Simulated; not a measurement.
**Sn: the γ surface of a lattice plane**

Aim: map the energy of Sn (I4/mmm, No. 139; 4 atoms in the cell) over two coordinates, and find its wells, ridges and stiffness.

Program: an electronic-structure code. Level of theory: DFT PBE, scalar-relativistic, plane waves, PAW. These are calculated values, not measurements.

3 further runs of the same task are left out: 1 for a known fault of the program, 2 set aside as unsound or not needed.

## (1) Starting point

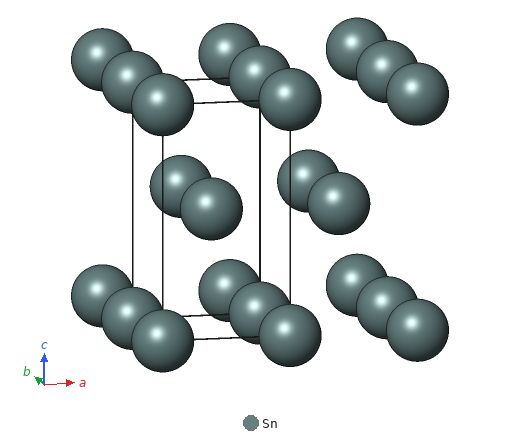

The starting structure, seen slightly off an axis (tin teal). 2×2×1 cells are drawn. Atoms on the faces are drawn again on the opposite ones. The cell drawn here is the conventional one.

Coordinates:

```cif
data_structure
_symmetry_space_group_name_H-M 'I4/mmm'
_symmetry_Int_Tables_number 139
_cell_length_a 3.1815
_cell_length_b 3.1815
_cell_length_c 5.8313
_cell_angle_alpha 90.000
_cell_angle_beta 90.000
_cell_angle_gamma 90.000
_cell_volume 59.02
loop_
_atom_site_label
_atom_site_type_symbol
_atom_site_symmetry_multiplicity
_atom_site_Wyckoff_symbol
_atom_site_fract_x
_atom_site_fract_y
_atom_site_fract_z
_atom_site_occupancy
Sn1 Sn 2 a 0.00000 0.00000 0.00000 1
```

Source of the structure: the Crystallography Open Database.

## (2) A first look at the start

File input.yaml:

```yaml
crystal:
  lattice:
    - [-1.59075, 1.59075, 2.91565]
    - [1.59075, -1.59075, 2.91565]
    - [1.59075, 1.59075, -2.91565]
  atoms:
    - { symbol: Sn, position: [0.0, 0.0, 0.0] }
basis:
  ecutwfc: 420
kpoints:
  mp_grid: { grid: [8, 8, 8] }
hamiltonian:
  xc: pbe
scf:
  occupations: { method: gaussian, width: 0.1 }
output:
  forces: true
  stress: true
  eigenvalues: true
```

Started as:

```console
> dft run input.yaml --threads 2 --pin off --max-ram 4096MiB --backend cpu --events-out ev --progress --plain --runs-dir out
```

The program printed, cut to the lines that bear on the results:

```text
Warning: RAYON_NUM_THREADS=2 ignored (pool sized by the plan → 2); use --threads N
[...]
Pseudopotentials: kind: paw
Pseudopotential: Sn, paw, valence charge 14, recommended cutoff 420 eV (normal), Sn.paw
Functional definition: PBE
[...]
Crystal: 1 atoms, lattice volume = 29.512 Å³
Basis set: ecut = 420 eV, 581 PW (Γ), exchange–correlation on 50×50×50 points (8 copies of the dense FFT grid, shifted against one another)
Bands: 11, of which v1, the nominal top of the filled ones, is band 7 counted from 1 (6 counted from 0)
Symmetry: 16 space group operations
Space group: I4/mmm (ITA 139), of the structure as read, at distance tolerance 3.1e-5 Å
k-points: 59 of 512
[...]
SCF iter   6: F=-6024.084748 eV  HF=-6024.084748 eV  |F-HF|=3.00e-10  |Δ(HF+E_count)|=   4.02e-9  Δρ=2.34e-6  dr2=1.81e-9  ethr=3.17e-10  ⟨swp⟩=3.1  Hψ=2283  notcnv=0
[...]
SCF converged after 6 iterations
Free energy (F): -6024.084748 eV
[...]
E sigma→0 (E₀):  -6024.082050 eV
Entropy (-TS):   -0.005396 eV (-5.396 meV/atom)
Fermi energy:    9.694658 eV
[...]
--- Forces (eV/Å), atoms counted from 1 ---
  atom   1  Sn     0.00000000     0.00000000     0.00000000
[...]
--- Stress (GPa, compression-positive) ---
       -0.762349       0.000000       0.000000
        0.000000      -0.762349       0.000000
        0.000000       0.000000      -3.460274
  P = ⅓ Tr σ = -1.6617 GPa (-16.617 kbar)
--- Band table (eV; the first three rows and the last of 59) ---
  k-point 0: bands = ["-11.9398", "-11.8678", "-11.7796", "-11.7796", "-11.6861", "-0.8771", "15.4598", "16.9780", "16.9780", "20.2573", "20.7259"]
[...]
```

Wall time 1.2 s (2 threads of Arm Neoverse N1, shared host); peak memory 0.28 GiB.

From the probe: pressure -1.7 GPa, largest force 0.00 eV/Å, gap on this mesh none (metal). The gap decides the next run's mesh: 18×18×18 points.

## (3) Relaxing cell and atoms

Edit input.yaml of step 2 so:

```diff
@@ -10,3 +10,3 @@
 kpoints:
-  mp_grid: { grid: [8, 8, 8] }
+  mp_grid: { grid: [18, 18, 18] }
 hamiltonian:
@@ -19 +19,10 @@
   eigenvalues: true
+  write_density: true
+  write_potential: true
+  elf: true
+  volumetric_format: npy
+relax:
+  adjacent_minimum: "off"
+  f_tol: 0.005
+  max_steps: 80
+  cell: { stress_tol: 0.05 }
```

Started as:

```console
> dft run input.yaml --threads 2 --pin off --max-ram 4096MiB --backend cpu --events-out ev --progress --plain --runs-dir out
```

The program printed:

```text
Warning: RAYON_NUM_THREADS=2 ignored (pool sized by the plan → 2); use --threads N
Engine: dft, aarch64-unknown-linux-gnu
[... 3 set-up lines as earlier in the session ...]
  parameter kappa = 0.804
  parameter beta = 0.06672455060314922
  exchange = pbe_x(kappa = kappa, mu = beta*pi^2/3)
  correlation = pbe_c(beta = beta)
Crystal: 1 atoms, lattice volume = 29.512 Å³
Basis set: ecut = 420 eV, 581 PW (Γ), exchange–correlation on 50×50×50 points (8 copies of the dense FFT grid, shifted against one another)
Bands: 11, of which v1, the nominal top of the filled ones, is band 7 counted from 1 (6 counted from 0)
[... 2 set-up lines as earlier in the session ...]
k-points: 480 of 5832
Non-local potential: Sn, projectors of the file, l = 0: 2, l = 1: 2, l = 2: 2, l = 3: 2
PAW form: soft (Blöchl's): semilocal exchange-correlation on the pseudo side does not see the compensation charge
PAW one-centre angular grid: Sn, 590 points (default); XC on 64 Gauss nodes
Initial density: superposition of atomic densities (neutral atoms: chi_scale 0, normalization atom), corrected by the library's trained network
Initial wavefunctions: pseudopotential atomic-orbital guess
Functional: x = pbe(κ = 0.804, μ = 0.2195149727645171), c = pbe(β = 0.06672455060314922)
SCF iter   1: F=—  HF=-6024.109211 eV  |F-HF|=—  |Δ(HF+E_count)|=         —  Δρ=8.62e-4  dr2=1.59e-4  ethr=1.77e-3  ⟨swp⟩=5.0  Hψ=31122  notcnv=0
preconditioner: auto → Kerker (q_TF=auto, 2.409 Å⁻¹)  [metal: Δε(μ)=0.012 eV  Ē_g=22.823 eV  σ=0.100 eV  W_gap=0.07  n_scr=10 (ndim 8)  ℏωp=25.6 eV  f_vac=0.000  D(μ)=0.59/eV (n_scr^D=0)]
SCF iter   2: F=—  HF=-6024.108716 eV  |F-HF|=—  |Δ(HF+E_count)|=   4.95e-4  Δρ=5.54e-4  dr2=6.91e-5  ethr=1.14e-6  ⟨swp⟩=2.2  Hψ=12163  notcnv=0
SCF iter   3: F=—  HF=-6024.108752 eV  |F-HF|=—  |Δ(HF+E_count)|=   3.63e-5  Δρ=2.24e-4  dr2=1.21e-5  ethr=4.94e-7  ⟨swp⟩=3.0  Hψ=8544  notcnv=0
SCF iter   4: F=—  HF=-6024.108760 eV  |F-HF|=—  |Δ(HF+E_count)|=   7.92e-6  Δρ=5.56e-5  dr2=6.09e-7  ethr=8.63e-8  ⟨swp⟩=2.0  Hψ=6151  notcnv=0
iter 5 did not close the SCF: its close was put off for the readings that it lacked (scf_convergence_deferred on its scf_iter line)
SCF iter   5: F=-6024.108760 eV  HF=-6024.108760 eV  |F-HF|=1.12e-9  |Δ(HF+E_count)|=   4.36e-7  Δρ=8.11e-6  dr2=1.47e-8  ethr=4.35e-9  ⟨swp⟩=2.0  Hψ=8544  notcnv=0
SCF iter   6: F=-6024.108760 eV  HF=-6024.108760 eV  |F-HF|=1.23e-10  |Δ(HF+E_count)|=   5.94e-9  Δρ=9.98e-7  dr2=2.84e-10  ethr=1.05e-10  ⟨swp⟩=5.9  Hψ=27984  notcnv=0
SCF 1 converged in 6 iterations: F = -6024.108760 eV  dr2 = 2.84e-10
relax step   1: F+E_penalty+E_count = -6024.10875993 eV  Δ(F+E_penalty+E_count) = +0.000e0 eV  max|allowed force component| = 0.000e0 eV/Å  Δτ_max = 0.0000 Å  P = -1.634 GPa  Ω = 29.512 Å³  (6 SCF iters, dr2 threshold 1.00e-7 eV, accepted)
Crystal: 1 atoms, lattice volume = 28.411 Å³
Basis set: ecut = 420 eV, 557 PW (Γ), exchange–correlation on 50×50×50 points (8 copies of the dense FFT grid, shifted against one another)
Initial density: handed on by an earlier stage of this run
Initial wavefunctions: those handed on with the density
iter 1 solved again at ethr=8.69e-7 eV; its pass at ethr=3.10e-3 eV (dr2=1.22e-4 eV) is discarded
SCF iter   1: F=—  HF=-6024.125359 eV  |F-HF|=—  |Δ(HF+E_count)|=         —  Δρ=5.82e-4  dr2=1.38e-4  ethr=8.69e-7  ⟨swp⟩=2.0  Hψ=50458  notcnv=0
preconditioner: auto → Kerker (q_TF=auto, 2.425 Å⁻¹)  [metal: Δε(μ)=0.004 eV  Ē_g=22.963 eV  σ=0.100 eV  W_gap=0.02  n_scr=10 (ndim 8)  ℏωp=26.1 eV  f_vac=0.000  D(μ)=0.71/eV (n_scr^D=0)]
SCF iter   2: F=—  HF=-6024.125343 eV  |F-HF|=—  |Δ(HF+E_count)|=   1.60e-5  Δρ=3.96e-4  dr2=6.60e-5  ethr=8.69e-7  ⟨swp⟩=1.0  Hψ=5280  notcnv=0
SCF iter   3: F=—  HF=-6024.125329 eV  |F-HF|=—  |Δ(HF+E_count)|=   1.34e-5  Δρ=5.32e-5  dr2=1.01e-6  ethr=4.71e-7  ⟨swp⟩=1.6  Hψ=5744  notcnv=0
SCF iter   4: F=-6024.125329 eV  HF=-6024.125329 eV  |F-HF|=5.21e-9  |Δ(HF+E_count)|=   1.67e-7  Δρ=1.33e-5  dr2=4.91e-8  ethr=7.14e-10  ⟨swp⟩=9.9  Hψ=38117  notcnv=0
SCF 2 converged in 4 iterations: F = -6024.125329 eV  dr2 = 4.91e-8
relax step   2: F+E_penalty+E_count = -6024.12532940 eV  Δ(F+E_penalty+E_count) = -1.657e-2 eV  max|allowed force component| = 0.000e0 eV/Å  Δτ_max = 0.0000 Å  P = -0.271 GPa  Ω = 28.411 Å³  energy of the carried Pulay correction = +1.824e-4 eV  (4 SCF iters, dr2 threshold 1.00e-7 eV, accepted)
Crystal: 1 atoms, lattice volume = 27.818 Å³
Basis set: ecut = 420 eV, 541 PW (Γ), exchange–correlation on 50×50×50 points (8 copies of the dense FFT grid, shifted against one another)
iter 1 solved again at ethr=6.50e-6 eV; its pass at ethr=3.10e-3 eV (dr2=9.10e-4 eV) is discarded
SCF iter   1: F=—  HF=-6024.144780 eV  |F-HF|=—  |Δ(HF+E_count)|=         —  Δρ=1.64e-3  dr2=9.89e-4  ethr=6.50e-6  ⟨swp⟩=2.1  Hψ=48422  notcnv=0
preconditioner: auto → Kerker (q_TF=auto, 2.433 Å⁻¹)  [metal: Δε(μ)=0.031 eV  Ē_g=23.028 eV  σ=0.100 eV  W_gap=0.17  n_scr=10 (ndim 8)  ℏωp=26.3 eV  f_vac=0.000  D(μ)=0.43/eV (n_scr^D=0)]
SCF iter   2: F=—  HF=-6024.144661 eV  |F-HF|=—  |Δ(HF+E_count)|=   1.20e-4  Δρ=1.12e-3  dr2=4.71e-4  ethr=6.50e-6  ⟨swp⟩=1.0  Hψ=5280  notcnv=0
SCF iter   3: F=—  HF=-6024.144557 eV  |F-HF|=—  |Δ(HF+E_count)|=   1.04e-4  Δρ=1.19e-4  dr2=3.66e-6  ethr=3.36e-6  ⟨swp⟩=1.5  Hψ=5625  notcnv=0
SCF iter   4: F=—  HF=-6024.144558 eV  |F-HF|=—  |Δ(HF+E_count)|=   1.48e-6  Δρ=4.92e-5  dr2=5.28e-7  ethr=2.62e-8  ⟨swp⟩=2.8  Hψ=8782  notcnv=0
SCF iter   5: F=-6024.144559 eV  HF=-6024.144559 eV  |F-HF|=8.71e-9  |Δ(HF+E_count)|=   2.74e-7  Δρ=8.97e-6  dr2=2.81e-8  ethr=7.14e-10  ⟨swp⟩=9.1  Hψ=35286  notcnv=0
SCF 3 converged in 5 iterations: F = -6024.144559 eV  dr2 = 2.81e-8
relax step   3: F+E_penalty+E_count = -6024.14455878 eV  Δ(F+E_penalty+E_count) = -1.923e-2 eV  max|allowed force component| = 0.000e0 eV/Å  Δτ_max = 0.0000 Å  P = +0.432 GPa  Ω = 27.818 Å³  energy of the carried Pulay correction = +2.746e-4 eV  (5 SCF iters, dr2 threshold 1.00e-7 eV, accepted)
[... from here on, the SCF cycles and remarks between the steps are left out ...]
relax step   4: F+E_penalty+E_count = -6024.14925454 eV  Δ(F+E_penalty+E_count) = -4.696e-3 eV  max|allowed force component| = 0.000e0 eV/Å  Δτ_max = 0.0000 Å  P = +0.609 GPa  Ω = 27.675 Å³  energy of the carried Pulay correction = +2.868e-4 eV  (5 SCF iters, dr2 threshold 1.00e-7 eV, accepted)
relax step   5: F+E_penalty+E_count = -6024.14983225 eV  Δ(F+E_penalty+E_count) = -5.777e-4 eV  max|allowed force component| = 0.000e0 eV/Å  Δτ_max = 0.0000 Å  P = -0.107 GPa  Ω = 28.094 Å³  energy of the carried Pulay correction = +2.118e-4 eV  (3 SCF iters, dr2 threshold 1.00e-7 eV, accepted)
relax step   6: F+E_penalty+E_count = -6024.14988896 eV  Δ(F+E_penalty+E_count) = -5.671e-5 eV  max|allowed force component| = 0.000e0 eV/Å  Δτ_max = 0.0000 Å  P = +0.007 GPa  Ω = 28.028 Å³  energy of the carried Pulay correction = +2.231e-4 eV  (3 SCF iters, dr2 threshold 5.54e-8 eV, accepted)
relax step   7: F+E_penalty+E_count = -6024.15005061 eV  Δ(F+E_penalty+E_count) = -1.616e-4 eV  max|allowed force component| = 0.000e0 eV/Å  Δτ_max = 0.0000 Å  P = +0.137 GPa  Ω = 27.957 Å³  energy of the carried Pulay correction = +2.338e-4 eV  (5 SCF iters, accepted)
relax step   8: F+E_penalty+E_count = -6024.15058286 eV  Δ(F+E_penalty+E_count) = -5.323e-4 eV  max|allowed force component| = 0.000e0 eV/Å  Δτ_max = 0.0000 Å  P = +0.267 GPa  Ω = 27.863 Å³  energy of the carried Pulay correction = +2.469e-4 eV  (3 SCF iters, dr2 threshold 1.00e-7 eV, accepted)
relax step   9: F+E_penalty+E_count = -6024.15100510 eV  Δ(F+E_penalty+E_count) = -4.222e-4 eV  max|allowed force component| = 0.000e0 eV/Å  Δτ_max = 0.0000 Å  P = +0.509 GPa  Ω = 27.698 Å³  energy of the carried Pulay correction = +2.633e-4 eV  (4 SCF iters, dr2 threshold 1.00e-7 eV, accepted)
relax step  10: F+E_penalty+E_count = -6024.14848861 eV  Δ(F+E_penalty+E_count) = +2.516e-3 eV  max|allowed force component| = 0.000e0 eV/Å  Δτ_max = 0.0000 Å  P = +0.822 GPa  Ω = 27.484 Å³  energy of the carried Pulay correction = +2.888e-4 eV  (4 SCF iters, dr2 threshold 1.00e-7 eV, rejected (line search))
relax step  11: F+E_penalty+E_count = -6024.15177562 eV  Δ(F+E_penalty+E_count) = -7.705e-4 eV  max|allowed force component| = 0.000e0 eV/Å  Δτ_max = 0.0000 Å  P = -0.017 GPa  Ω = 27.984 Å³  energy of the carried Pulay correction = +2.080e-4 eV  (6 SCF iters, accepted)
Basis set: ecut = 420 eV, 535 PW (Γ), exchange–correlation on 48×48×48 points (8 copies of the dense FFT grid, shifted against one another)
Initial wavefunctions: pseudopotential atomic-orbital guess (no wavefunctions were taken with the density)
iter 1 solved again at ethr=7.09e-8 eV; its pass at ethr=3.10e-3 eV (dr2=9.93e-6 eV) is discarded
SCF iter   1: F=—  HF=-6024.152120 eV  |F-HF|=—  |Δ(HF+E_count)|=         —  Δρ=9.74e-5  dr2=3.31e-7  ethr=7.09e-8  ⟨swp⟩=2.9  Hψ=44535  notcnv=0
preconditioner: auto → none  [metal: Δε(μ)=0.009 eV  Ē_g=22.962 eV  σ=0.100 eV  W_gap=0.05  n_scr=8 (ndim 8)  ℏωp=26.3 eV  f_vac=0.000  D(μ)=0.47/eV (n_scr^D=0)]
SCF iter   2: F=—  HF=-6024.152121 eV  |F-HF|=—  |Δ(HF+E_count)|=   1.23e-6  Δρ=4.91e-5  dr2=8.28e-8  ethr=2.36e-9  ⟨swp⟩=2.2  Hψ=6573  notcnv=0
SCF iter   3: F=—  HF=-6024.152121 eV  |F-HF|=—  |Δ(HF+E_count)|=   5.12e-7  Δρ=3.19e-6  dr2=1.27e-9  ethr=5.92e-10  ⟨swp⟩=2.2  Hψ=8099  notcnv=0
SCF iter   4: F=—  HF=-6024.152121 eV  |F-HF|=—  |Δ(HF+E_count)|=  8.88e-10  Δρ=8.87e-7  dr2=5.47e-11  ethr=9.10e-12  ⟨swp⟩=2.0  Hψ=8632  notcnv=0
SCF iter   5: F=-6024.152121 eV  HF=-6024.152121 eV  |F-HF|=3.64e-12  |Δ(HF+E_count)|=  2.06e-10  Δρ=5.66e-8  dr2=8.59e-13  ethr=1.00e-12  ⟨swp⟩=5.8  Hψ=19087  notcnv=0
SCF 12 converged in 5 iterations: F = -6024.152121 eV  dr2 = 8.59e-13
relax step  12: F+E_penalty+E_count = -6024.15212131 eV  Δ(F+E_penalty+E_count) = -3.457e-4 eV  max|allowed force component| = 0.000e0 eV/Å  Δτ_max = 0.0000 Å  P = -0.016 GPa  Ω = 27.984 Å³  stress off target by 2.07e-2 GPa  SCF on the basis re-selected at this cell (its energy is not comparable with the rows above)  (5 SCF iters)
basis re-selected at this cell: Δ(F+E_penalty+E_count) = -3.457e-4 eV, ΔP = +0.001 GPa vs the last step (what re-selecting the basis moved, of the pressure what is left beyond the Pulay correction that the steps carried, after the strain that the cell walked since its last selection, with what the two solves' SCF thresholds leave and, on support functions, any second-order correction that the steps lacked; it is no measure of the basis error at this ecutwfc). The dense FFT grid was sized anew with the basis: this SCF ran on 24×24×24 points, the steps before it on 25×25×25, so part of this shift can come from that change (see relax.cell in the input reference). This SCF's stress stands 2.07e-2 GPa from its target on what of the cell is left free (relax.cell.stress_tol is 5.00e-2 GPa) and its largest allowed force component is 0.00e0 eV/Å (relax.f_tol is 5.00e-3 eV/Å): within both
SCF converged after 5 iterations
Free energy (F): -6024.152121 eV
Harris-Foulkes:  -6024.152121 eV  (|F-HF|=3.64e-12)
Internal energy: -6024.149787 eV  (E = F + TS)
E sigma→0 (E₀):  -6024.150954 eV
Entropy (-TS):   -0.002335 eV (-2.335 meV/atom)
Fermi energy:    10.508363 eV
--- Per-component energies (eV) ---
  E_band       = -86.301213
  E_kinetic    = 185.603852
  E_local      = -843.810510  (includes V_loc(G=0)·N_el)
  E_nonlocal   = -32.778599
  E_hartree    = 526.595575
  E_xc         = -382.844378
  E_vxc        = -96.208452  (∫ρ·V_xc dr)
  E_paw        = -4134.474063  (= ΣΔE_a)
  E_vpaw       = -352.298633  (= ΣTr[D̂ρ^β])
  E_aug_tail   = -0.000000  (compensation charges beyond the density's cutoff)
  E_ewald      = -1342.441664
  E_smearing   = -0.002335  (= −TS)
  E_closure    = 0.000000  (closes the sum)
  Σ components = -6024.152121   (vs F -6024.152121, Δ=0.00e0)
--- Forces (eV/Å), atoms counted from 1 ---
  atom   1  Sn     0.00000000     0.00000000     0.00000000
  max |Σ_I F_I| component: 7.89e-31 eV/Å
--- Stress (GPa, compression-positive) ---
       -0.014333       0.000000       0.000000
        0.000000      -0.014333      -0.000000
       -0.000000       0.000000      -0.020689
  P = ⅓ Tr σ = -0.0165 GPa (-0.165 kbar)
--- Band table (eV; the first three rows and the last of 480) ---
  k-point 0: bands = ["-11.0809", "-11.0809", "-11.0465", "-11.0213", "-10.9800", "-0.4418", "17.8818", "17.9988", "17.9988", "21.1000", "22.0613"]
  k-point 1: bands = ["-11.0830", "-11.0755", "-11.0431", "-11.0220", "-10.9798", "-0.3625", "17.4764", "17.6317", "17.6530", "20.3885", "22.5838"]
  k-point 2: bands = ["-11.0893", "-11.0601", "-11.0333", "-11.0251", "-10.9782", "-0.1247", "16.6123", "16.7785", "16.8294", "19.4758", "21.6903"]
  k-point 479: bands = ["-11.1393", "-11.0954", "-10.9376", "-10.9056", "-10.9056", "6.1633", "7.3708", "11.9871", "11.9871", "15.2188", "15.7885"]
--- Relaxed structure (11 steps of the walk, 10 accepted, 1 SCFs on fresh bases) ---
  F+E_penalty+E_count = -6024.15212131 eV   max|allowed force component| = 0.000e0 eV/Å   (the final SCF, on the basis selected at the relaxed cell)
  cell:  # Å, volume = 27.9842 Å³
    - [-1.7405406939021804, 1.7405406939021804, 2.309324789558156]
    - [1.7405406939021804, -1.7405406939021804, 2.309324789558156]
    - [1.7405406939021804, 1.7405406939021804, -2.309324789558156]
  atoms:
    - { symbol: Sn, position: [0.0, 0.0, 0.0] }
```

Run time: 1.8 min. Hardware: 2 threads of Arm Neoverse N1, shared host; peak memory 0.46 GiB.

Step by step:

| step | energy from step 1 (eV/cell) | largest force component (eV/Å) | pressure (GPa) | volume (Å³) |
| --- | --- | --- | --- | --- |
| 1 | 0.0000 | 0.0000 | -1.63 | 29.51 |
| 2 | -0.0166 | 0.0000 | -0.27 | 28.41 |
| 3 | -0.0358 | 0.0000 | 0.43 | 27.82 |
| 4 | -0.0405 | 0.0000 | 0.61 | 27.67 |
| 5 | -0.0411 | 0.0000 | -0.11 | 28.09 |
| 6 | -0.0411 | 0.0000 | 0.01 | 28.03 |
| 7 | -0.0413 | 0.0000 | 0.14 | 27.96 |
| 8 | -0.0418 | 0.0000 | 0.27 | 27.86 |
| 9 | -0.0422 | 0.0000 | 0.51 | 27.70 |
| 10 | -0.0397 | 0.0000 | 0.82 | 27.48 |
| 11 | -0.0430 | 0.0000 | -0.02 | 27.98 |
| 12 | -0.0434 | 0.0000 | -0.02 | 27.98 |

Step 1 is the start. Step 12 repeats the geometry before it on a plane-wave basis chosen anew for that cell, so its energy need not be comparable with the rows above. Step 10 was tried and not accepted.

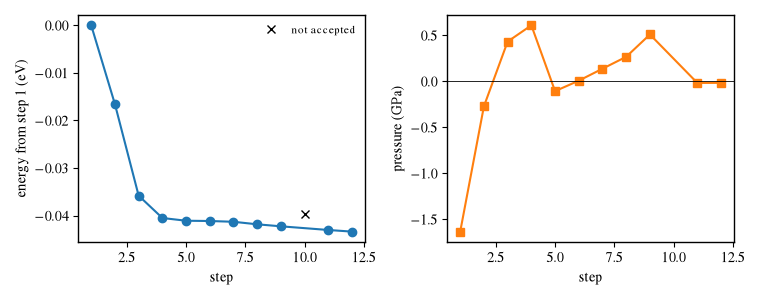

Energy and pressure along the relaxation.

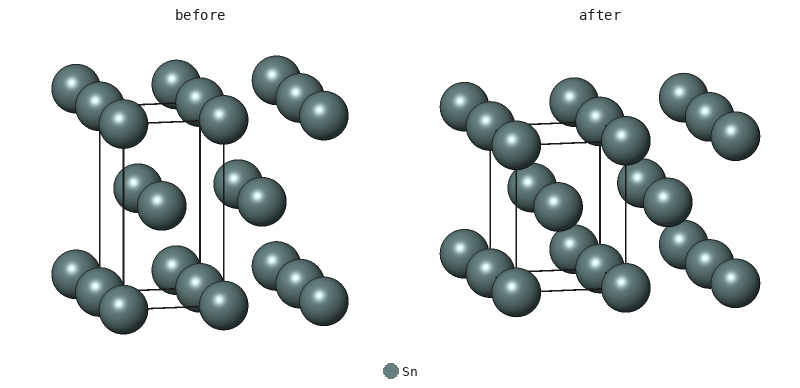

The structure before (left) and after (right) the relaxation, drawn at the same scale.

Lengths and angles in the start's conventional setting:

|  | before | after | change |
| --- | --- | --- | --- |
| a (Å) | 3.182 | 3.481 | +9.4 % |
| b (Å) | 3.182 | 3.481 | +9.4 % |
| c (Å) | 5.831 | 4.619 | -20.8 % |
| volume (Å³/atom) | 29.51 | 27.98 | -5.2 % |
| shortest distance (Å) | 3.182 | 3.375 | +6.1 % |
| space group (0.01 Å) | I4/mmm | I4/mmm | same |

Forces and stress were held to the start's 16 operations: a distortion of lower symmetry was not tested.

Axes a, b and c in the maps are those of this run's conventional cell (a, b, c = 3.481, 3.481, 4.619 Å).

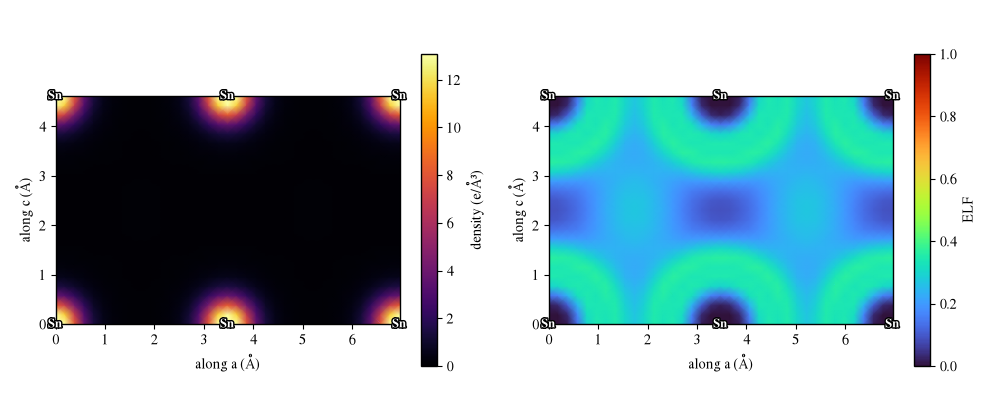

Density (left) and ELF (right) in a lattice plane of the grid's cell (edges 3.48 and 4.62 Å, at 0.000 of the third edge), which holds Sn. Only atoms in the plane are labelled; the density scale stops at 13.08 e/Å³. Both are smooth fields of the valence electrons: close to the nuclei they are not physical.

[end of part 1 of 3]
